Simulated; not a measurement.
# Bands by layer and vacuum level of bilayer H-WS2, part 2 of 4

How far below the vacuum do the levels of bilayer H-WS2 lie, and where along the normal do they sit? Spin–orbit coupling is left out of the bands unless a step names it.

From the literature, measured:
- Band energy, interlayer splitting of the top valence bands at Gamma in bilayer WS2: 0.66 eV (nanoARPES, EDC fit; CVD bilayer WS2 on bilayer graphene/SiC; 300 K; Spectrum from mixed area containing both bilayer and single-layer WS2). “Nanoscale mapping of quasiparticle band alignment”, 2019, pmc:6650412.
- Band energy, bilayer splitting of the top valence bands at Gamma: 0.66 eV (nanoARPES, EDC fit; bilayer region of CVD island on bilayer graphene/SiC; 300 K; Spectrum from a mixed area with single-layer WS2 also contributing). “Nanoscale patterning of quasiparticle band alignment”, 2019, arxiv:1903.05345.
- Band energy, direct minus indirect gap in bilayer: 300 meV (photoluminescence; exfoliated bilayer from CVT-grown crystal; Difference of direct and indirect PL emission peaks; exciton binding and phonon energies not removed). “Evolution of Electronic Structure in Atomically Thin Sheets of WS2 and WSe2”, 2012, arxiv:1212.5415.

DFT, r2SCAN, plane-wave PAW, default files, scalar-relativistic.

So far, gap on the k-mesh (eV): step 2 (the crystal that the slab is cut from) 1.41.

### Step 3. Relaxation

System of this step: WS2. The cell holds 6 atoms: 4 S and 2 W. Its edges and angles: a = 3.183 Å, b = 3.183 Å, c = 24.610 Å, α = 90.0°, β = 90.0°, γ = 120.0°. It derives from WS2. How the cell was made: sheets cut from a layered crystal; 2 sheets. Regions: L1, 1 atom (1 S); L2, 1 atom (1 W); L3, 1 atom (1 S); rest, 3 atoms (2 S and 1 W). Vacuum lies along c.

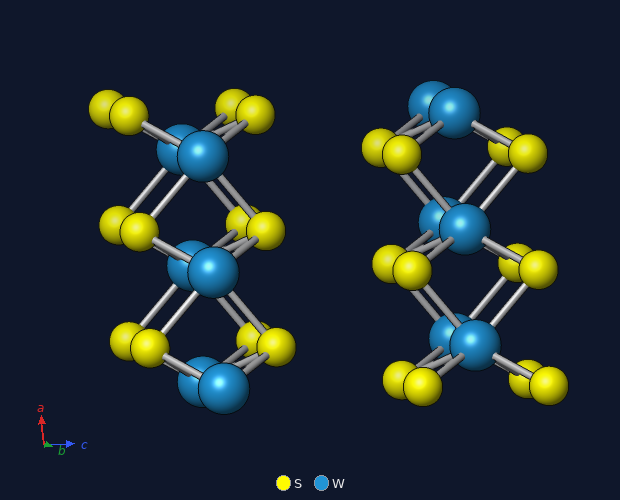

The cell of this step (sulfur yellow, tungsten blue). 3×2×1 cells are drawn.

The cut or typed positions aren't at rest, and spectra shift with geometry, so the relaxation comes first. A dispersion term is on, which sets the spacing of the sheets.

The input, input.yaml:

```yaml
crystal:
  lattice:
    - [3.183122554, 0.0, 0.0]
    - [-1.591561277, 2.756664995, 0.0]
    - [0.0, 0.0, 24.6103902375]
  atoms:
    - { symbol: S, position: [0.333333333, 0.666666667, 0.695250667] }
    - { symbol: W, position: [0.666666667, 0.333333333, 0.631866199] }
    - { symbol: S, position: [0.333333333, 0.666666667, 0.568532964] }
    - { symbol: S, position: [0.666666667, 0.333333333, 0.431819723] }
    - { symbol: W, position: [0.333333333, 0.666666667, 0.368433053] }
    - { symbol: S, position: [0.666666667, 0.333333333, 0.304749333] }
kpoints:
  mp_grid: { grid: [12, 12, 1] }
scf:
  occupations: { method: fermi_dirac, width: 0.02 }
  n_extra_bands: 8
hamiltonian:
  xc: r2scan
  pseudopotentials: { kind: paw }
  dispersion: d3bj
output:
  forces: true
  write_potential: true
  volumetric_format: []
relax:
  f_tol: 0.03
  max_steps: 45
  cell: { fix: [c, alpha, beta] }
```

Run with:

```console
> dft run input.yaml --threads 2 --pin off --max-ram 4096MiB --backend cpu --events-out ev --progress --plain --runs-dir out
```

Numbers of over 12 decimals in the logs are rounded to 6 here.

Output:

```text
Warning: the engine holds no damping parameters fitted to this dispersion correction and functional, so the run takes those fitted to r2scan beside the three-body term, which d3bj leaves out (hamiltonian.dispersion, under Limitations)
[...]
Crystal: 6 atoms, lattice volume = 215.951 Å³
Basis set: ecut = 500 eV, 5495 PW (Γ), exchange–correlation on 96×96×720 points (64 copies of the dense FFT grid, shifted against one another)
Bands: 34, of which v1, the nominal top of the filled ones, is band 26 counted from 1 (25 counted from 0)
Symmetry: 6 space group operations
[...]
k-points: 19 of 144 (time reversal used)
[...]
SCF iter   1: F=—  HF=-24424.054214 eV  |F-HF|=—  |Δ(HF+E_count)|=         —  Δρ=5.76e-3  dr2=7.48e-2  dr2_τ=1.67e-1  ethr=1.77e-3  ⟨swp⟩=10.2  Hψ=3682  notcnv=0
[...]
SCF iter  10: F=-24424.195361 eV  HF=-24424.195361 eV  |F-HF|=6.99e-8  |Δ(HF+E_count)|=   2.06e-7  Δρ=7.29e-6  dr2=7.62e-8  dr2_τ=4.15e-9  ethr=1.92e-10  ⟨swp⟩=10.7  Hψ=5524  notcnv=0
SCF 1 converged in 10 iterations: F = -24424.195361 eV  dr2 = 7.62e-8
[...]
relax step   1: F+E_penalty+E_count = -24424.19536147 eV  Δ(F+E_penalty+E_count) = +0.000e0 eV  max|allowed force component| = 2.036e-1 eV/Å  Δτ_max = 0.0000 Å  P = -0.823 GPa  Ω = 215.951 Å³  fix = [c, alpha, beta]  reactions: c -0.722 GPa  (10 SCF iters, dr2 threshold 1.00e-7 eV, accepted)
Crystal: 6 atoms, lattice volume = 211.220 Å³
Basis set: ecut = 500 eV, 5321 PW (Γ), exchange–correlation on 96×96×720 points (64 copies of the dense FFT grid, shifted against one another)
[...]
iter 1 solved again at ethr=4.12e-4 eV; its pass at ethr=3.10e-3 eV (dr2=2.14e-1 eV) is discarded
[...]
SCF iter  12: F=-24424.199403 eV  HF=-24424.199403 eV  |F-HF|=3.90e-8  |Δ(HF+E_count)|=   4.22e-7  Δρ=6.56e-6  dr2=1.44e-7  dr2_τ=3.28e-9  ethr=1.15e-9  ⟨swp⟩=12.8  Hψ=5521  notcnv=0
SCF 2 converged in 12 iterations: F = -24424.199403 eV  dr2 = 1.44e-7
[...]
relax step   2: F+E_penalty+E_count = -24424.19940328 eV  Δ(F+E_penalty+E_count) = -4.042e-3 eV  max|allowed force component| = 2.134e-1 eV/Å  Δτ_max = 0.1948 Å  P = +0.447 GPa  Ω = 211.220 Å³  energy of the carried Pulay correction = +6.576e-4 eV  fix = [c, alpha, beta]  reactions: c -0.413 GPa  (12 SCF iters, dr2 threshold 6.00e-7 eV, accepted)
Crystal: 6 atoms, lattice volume = 213.990 Å³
Basis set: ecut = 500 eV, 5435 PW (Γ), exchange–correlation on 96×96×720 points (64 copies of the dense FFT grid, shifted against one another)
[...]
SCF iter  11: F=-24424.212350 eV  HF=-24424.212350 eV  |F-HF|=6.23e-8  |Δ(HF+E_count)|=   3.03e-7  Δρ=1.02e-5  dr2=1.17e-7  dr2_τ=1.84e-8  ethr=1.15e-9  ⟨swp⟩=11.5  Hψ=5841  notcnv=0
SCF 3 converged in 11 iterations: F = -24424.212350 eV  dr2 = 1.17e-7
relax step   3: F+E_penalty+E_count = -24424.21234967 eV  Δ(F+E_penalty+E_count) = -1.295e-2 eV  max|allowed force component| = 7.194e-2 eV/Å  Δτ_max = 0.0922 Å  P = -0.168 GPa  Ω = 213.990 Å³  energy of the carried Pulay correction = +2.708e-4 eV  fix = [c, alpha, beta]  reactions: c -0.343 GPa  (11 SCF iters, dr2 threshold 6.00e-7 eV, accepted)
[...]
relax step   4: F+E_penalty+E_count = -24424.21341187 eV  Δ(F+E_penalty+E_count) = -1.062e-3 eV  max|allowed force component| = 2.141e-2 eV/Å  Δτ_max = 0.0340 Å  P = +0.011 GPa  Ω = 214.132 Å³  energy of the carried Pulay correction = +2.512e-4 eV  fix = [c, alpha, beta]  reactions: c +0.056 GPa  (9 SCF iters, dr2 threshold 3.23e-7 eV, accepted)
[...]
SCF iter   1: F=—  HF=-24424.213108 eV  |F-HF|=—  |Δ(HF+E_count)|=         —  Δρ=1.56e-5  dr2=1.66e-7  dr2_τ=4.66e-7  ethr=4.32e-7  ⟨swp⟩=4.2  Hψ=5888  notcnv=0
eigensolver tolerance schedule: the retry pair's looser diagonalisation over-reported the residual by 1354.33 of it (diagonalisation noise at 0.23 of the residual, at the tolerance the schedule requests for it); recorded, not acted on — ethr = c·dr2/N_el stays at c = 1.0e-1
[...]
SCF iter   2: F=—  HF=-24424.213157 eV  |F-HF|=—  |Δ(HF+E_count)|=   4.95e-5  Δρ=8.31e-6  dr2=1.89e-7  dr2_τ=2.49e-8  ethr=3.19e-10  ⟨swp⟩=4.1  Hψ=1682  notcnv=0
[...]
SCF iter   8: F=-24424.213157 eV  HF=-24424.213157 eV  |F-HF|=1.82e-11  |Δ(HF+E_count)|=  3.64e-11  Δρ=1.26e-7  dr2=1.03e-11  dr2_τ=3.35e-12  ethr=1.00e-12  ⟨swp⟩=7.7  Hψ=4063  notcnv=0
SCF 5 converged in 8 iterations: F = -24424.213157 eV  dr2 = 1.03e-11
relax step   5: F+E_penalty+E_count = -24424.21315730 eV  Δ(F+E_penalty+E_count) = +2.546e-4 eV  max|allowed force component| = 2.145e-2 eV/Å  Δτ_max = 0.0000 Å  P = +0.010 GPa  Ω = 214.132 Å³  fix = [c, alpha, beta]  reactions: c +0.055 GPa  stress off target by 1.24e-2 GPa on what of the cell is left free  SCF on the basis re-selected at this cell (its energy is not comparable with the rows above)  (8 SCF iters)
basis re-selected at this cell: Δ(F+E_penalty+E_count) = +2.546e-4 eV, ΔP = -0.000 GPa vs the last step (what re-selecting the basis moved, of the pressure what is left beyond the Pulay correction that the steps carried, after the strain that the cell walked since its last selection, with what the two solves' SCF thresholds leave and, on support functions, any second-order correction that the steps lacked; it is no m [...]
WARN: The output density's exchange-correlation potential varies sharply where the density is thin. Do not read a vacuum level from v_tot or v_xc, or from such a field of the output density. On a cell that repeats whose density bears no net charge and no dipole along the vacuum's axis use v_es (v_loc + v_h of the components); under efield.dipole_correction with no amplitude use v_es + v_field, which holds any externa [...]
SCF converged after 8 iterations
Free energy (F): -24424.213157 eV
[...]
Internal energy: -24424.213157 eV  (E = F + TS)
E sigma→0 (E₀):  -24424.213157 eV
Fermi energy:    3.634227 eV
[...]
--- Forces (eV/Å), atoms counted from 1 ---
  atom   1  S     -0.00000000     0.00000000     0.01617941
  atom   2  W      0.00000000    -0.00000000    -0.00149357
  atom   3  S     -0.00000000     0.00000000    -0.01895426
  atom   4  S      0.00000000     0.00000000     0.02145008
  atom   5  W      0.00000000     0.00000000     0.00181397
  atom   6  S     -0.00000000     0.00000000    -0.01899051
  max |Σ_I F_I| component: 5.10e-6 eV/Å
--- Stress (GPa, compression-positive) ---
       -0.012373       0.000000      -0.000000
        0.000000      -0.012373      -0.000000
       -0.000000      -0.000000       0.055494
  P = ⅓ Tr σ = 0.0102 GPa (0.102 kbar)
--- Band table (eV; the first three rows and the last of 19) ---
  k-point 0: bands = [... 22 lower, 0.7081, 0.7325, 2.2444, 2.8886, 5.5584, 5.5584, 5.5671, 5.5671, ... 4 higher]
  k-point 1: bands = [... 22 lower, 0.8009, 1.1420, 2.2107, 2.7314, 5.4462, 5.4814, 5.4824, 5.5401, ... 4 higher]
  k-point 2: bands = [... 22 lower, 0.7770, 1.1777, 2.0111, 2.2338, 4.9454, 5.2354, 5.3196, 5.4233, ... 4 higher]
  k-point 18: bands = [... 22 lower, -0.0453, -0.0451, 2.3900, 2.4781, 4.4086, 4.4091, 5.7332, 6.3071, ... 4 higher]
--- Relaxed structure (4 steps of the walk, 4 accepted, 1 SCFs on fresh bases) ---
  F+E_penalty+E_count = -24424.21315730 eV   max|allowed force component| = 2.145e-2 eV/Å   (the final SCF, on the basis selected at the relaxed cell)
  cell:  # Å, volume = 214.1321 Å³
    - [3.169686, -4.972392756154366e-19, 0]
    - [-1.584843, 2.745029, 0]
    - [0, 0, 24.6103902375]
  atoms:
    - { symbol: S, position: [0.333333, 0.666667, 0.690098] }
    - { symbol: W, position: [0.666667, 0.333333, 0.626689] }
    - { symbol: S, position: [0.333333, 0.666667, 0.563301] }
    - { symbol: S, position: [0.666667, 0.333333, 0.436911] }
    - { symbol: W, position: [0.333333, 0.666667, 0.373528] }
    - { symbol: S, position: [0.666667, 0.333333, 0.310125] }
```

The job ended after 86 s (2 threads of Arm Neoverse V1, shared host; peak memory 0.85 GiB; 2.9 min of CPU time).

The steps of the relaxation:

```tsv
step	energy less that of the first step (eV)	largest force component (eV/Å)	pressure (GPa)	volume (Å³)
1	0.0000	0.2036	-0.82	215.95
2	-0.0040	0.2134	0.45	211.22
3	-0.0170	0.0719	-0.17	213.99
4	-0.0181	0.0214	0.01	214.13
5*	-0.0178	0.0214	0.01	214.13
```

Relaxation steps marked * repeat the geometry before them on a plane-wave basis chosen anew for their cell, so energy and pressure can jump there.

The run keeps the 6 symmetry operations that it works with, so distortions that break them were not tested.

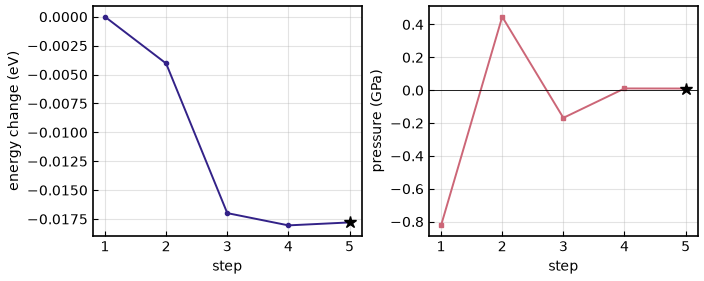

Energy and pressure along the relaxation. Stars mark steps on a basis chosen anew.

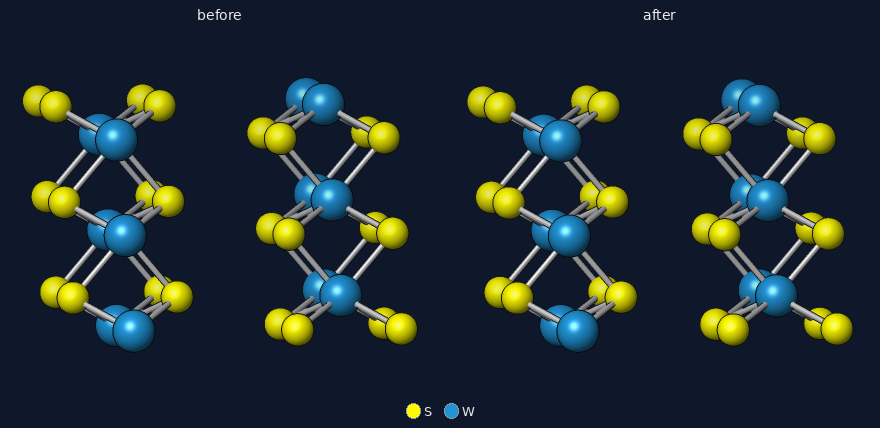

Before and after, at one scale.

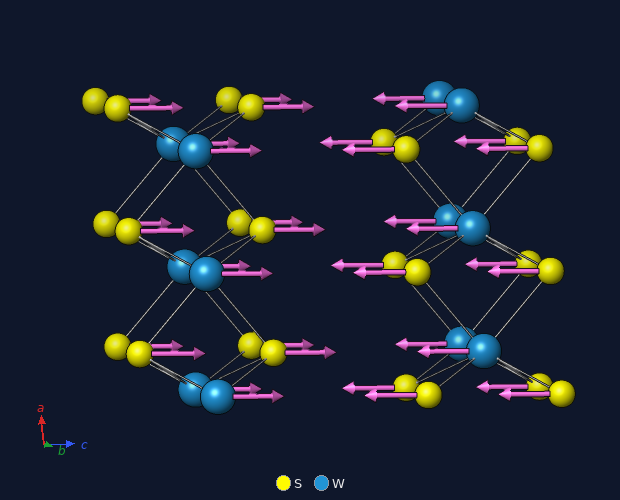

Displacements in the relaxation, exaggerated, measured against the changing cell; the longest in the cell stands for 0.13 Å. 3×2×1 cells are drawn.

```tsv
cell as run	before	after	change
a (Å)	3.183	3.170	-0.4 %
b (Å)	3.183	3.170	-0.4 %
```

The atoms that moved most (Å, along periodic axes as changes of fractional coordinates times the final cell, across vacuum about the mean position):

```tsv
atom	dx	dy	dz	length
S6	0.000	0.000	0.132	0.132
S3	0.000	0.000	-0.129	0.129
W2	0.000	0.000	-0.127	0.127
S1	0.000	0.000	-0.127	0.127
W5	0.000	0.000	0.125	0.125
S4	0.000	0.000	0.125	0.125
```

Final coordinates:

```cif
data_structure
_symmetry_space_group_name_H-M 'P 1'
_symmetry_Int_Tables_number 1
_cell_length_a 3.1697
_cell_length_b 3.1697
_cell_length_c 24.6104
_cell_angle_alpha 90.000
_cell_angle_beta 90.000
_cell_angle_gamma 120.000
_cell_volume 214.13
loop_
_atom_site_label
_atom_site_type_symbol
_atom_site_fract_x
_atom_site_fract_y
_atom_site_fract_z
_atom_site_occupancy
S1 S 0.33333 0.66667 0.69010 1
W2 W 0.66667 0.33333 0.62669 1
S3 S 0.33333 0.66667 0.56330 1
S4 S 0.66667 0.33333 0.43691 1
W5 W 0.33333 0.66667 0.37353 1
S6 S 0.66667 0.33333 0.31012 1
```

This step gave:

```yaml
free_energy: -24424.2132 eV
fermi_energy: 3.634 eV
symmetry_operations: 6
pressure: 0.01025 GPa
gap_on_the_k_mesh: 1.520 eV
ionisation_potential_upper_face: 5.486 eV
upper_vacuum_level_less_the_lowest_empty_level_kohn_sham_affinity: 3.966 eV
ionisation_potential_lower_face: 5.486 eV
```

The relaxation ends with a largest force component of 0.021 eV/Å.

(Continued in part 3 of 4.)

[Logs are printed without paths, hosts, clocks, repeated set-up lines and the standing remarks that a program may print on its own settings, such as how far it seeks lower states.]

[Hosts, paths, dates, database ids (printed as entryN), source tags and the programs' standing remarks are cut or masked in the printed files.]

[Maps of the electrostatic potential energy from the program leave out the sawtooth potential of an applied field or a dipole correction, so their vacuum need not be flat; work functions include it.]
